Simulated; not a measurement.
# CSO: the ¹⁷O central transition at 9.4 and 18.8 T

CSO in the trigonal space group R3m. The field gradients at the nuclei come from a PBE calculation by the program. ¹⁷O has spin 5/2. Drawn is its central transition under fast spinning, to second order in the quadrupolar coupling, with 0.28 ppm of broadening; dotted lines mark the isotropic shift.

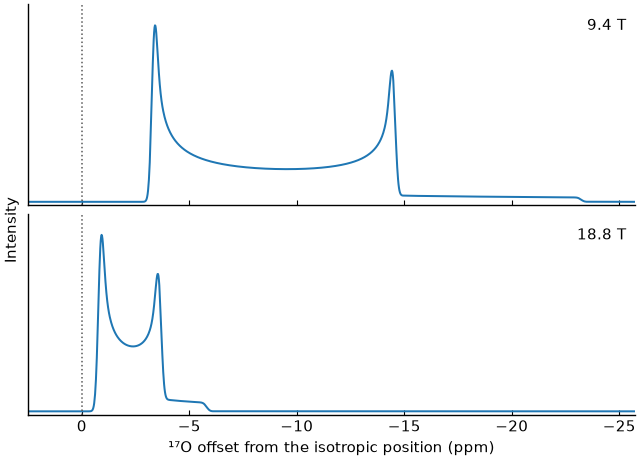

| site | neighbours | atoms in the computed cell | C_Q (MHz) | η |
| --- | --- | --- | --- | --- |
| O | one C at 1.17 Å | 1 | 2.14 | 0.00 |

The steps and horns of the line aren't separate sites; they belong to crystallites turned differently against the field. The second-order effect pulls the line to the right of its isotropic position, the centre of gravity of O by 9.3 ppm at 9.4 T and by 2.3 ppm at 18.8 T. In ppm it falls with the square of the field, so the width shrinks by the same factor, 4.0. Whether CSO takes this structure at room conditions isn't tested here.

Run time: 0.81 s on 2 threads of Arm Neoverse V2, shared host (SCF and fields at the nuclei, PBE, CSO, 3 atoms, k-mesh 4×4×4, cutoff 420 eV).
